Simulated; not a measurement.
# Charge states of V_Ba in BaH₂

A Ba vacancy (V_Ba) in BaH₂ (Pnma), in a supercell of 96 atoms. The total energies were computed with PBEsol. Formation energies are given under H-rich conditions. The solid line is the lowest formation energy, dotted lines continue each charge state, and the slope is the charge.

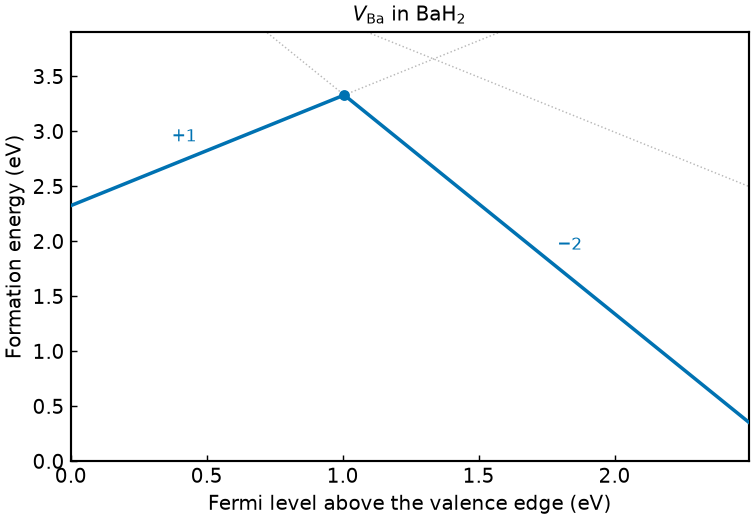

As the Fermi level rises through the gap, the lowest state goes +1 → −2. The transition level is ε(+1/−2) = 1.01 eV, counted from the valence edge. 0 and −1 are never the lowest state: the defect goes from +1 straight to −2, which is called negative-U behaviour.

| charge state | formation energy at the valence edge (eV) | at the conduction edge (eV) |
| --- | --- | --- |
| +1 | 2.33 | 4.82 |
| 0 | 4.30 | 4.30 |
| −1 | 4.99 | 2.50 |
| −2 | 5.34 | 0.36 |

Charge states from +1 to −2 were run. The corrections for finite cell size reach 1.14 eV. The gap of 2.49 eV is that of PBEsol, which is as a rule too small; with a hybrid functional levels can move by several tenths of an eV too. Compounds other than the host aren't considered in these limits.

Wall times in the study that this comes from, which may hold more runs than are used here, all on 4 threads of Arm Neoverse V2, shared host:

| run | level | formula | atoms | charge | k-mesh | cutoff | runs | wall time |
| --- | --- | --- | --- | --- | --- | --- | --- | --- |
| relaxation of atoms | PBEsol | Ba31H64 | 95 | -2 | 1×1×1 | 420 eV | 1 | 2.5 min |
| relaxation of atoms | PBEsol, spin-polarised | Ba31H64 | 95 | -1 | 1×1×1 | 420 eV | 1 | 6.3 min |
| relaxation of atoms | PBEsol | Ba31H64 | 95 | 0 | 1×1×1 | 420 eV | 1 | 2.8 min |
| relaxation of atoms | PBEsol, spin-polarised | Ba31H64 | 95 | 0 | 1×1×1 | 420 eV | 1 | 17 min |
| relaxation of atoms | PBEsol, spin-polarised | Ba31H64 | 95 | +1 | 1×1×1 | 420 eV | 2 | 19 to 28 min each |
| relaxation of atoms | PBEsol | BaH2 | 24 | 0 | 2×1×2 | 420 eV | 1 | 7.2 s |
| SCF and bands | PBEsol | BaH2 | 12 | 0 | 4×7×4 | 420 eV | 2 | 50 to 58 s each |
| SCF, from a saved state | PBEsol | Ba31H64 | 95 | -2 | 2×2×2 | 420 eV | 1 | 2.4 min |
| SCF, from a saved state | PBEsol | Ba31H64 | 95 | 0 | 2×2×2 | 420 eV | 5 | 2 to 3.2 min each |
| SCF and fields at the nuclei, from a saved state | PBEsol, spin-polarised | Ba31H64 | 95 | -1 | 2×2×2 | 420 eV | 1 | 5.8 min |
| SCF and fields at the nuclei, from a saved state | PBEsol, spin-polarised | Ba31H64 | 95 | 0 | 2×2×2 | 420 eV | 1 | 6.7 min |
| SCF and fields at the nuclei, from a saved state | PBEsol, spin-polarised | Ba31H64 | 95 | +1 | 2×2×2 | 420 eV | 2 | 6.4 to 7.3 min each |
| SCF | PBEsol | BaH2 | 24 | 0 | 4×2×4 | 420 eV | 1 | 16 s |
| place-levels (post-processing) | PBEsol | Ba31H64 | 95 | 0 | – | – | 1 | 0.72 s |

Each time is that of one step. Some steps read the files of earlier runs, which need not all be listed here.
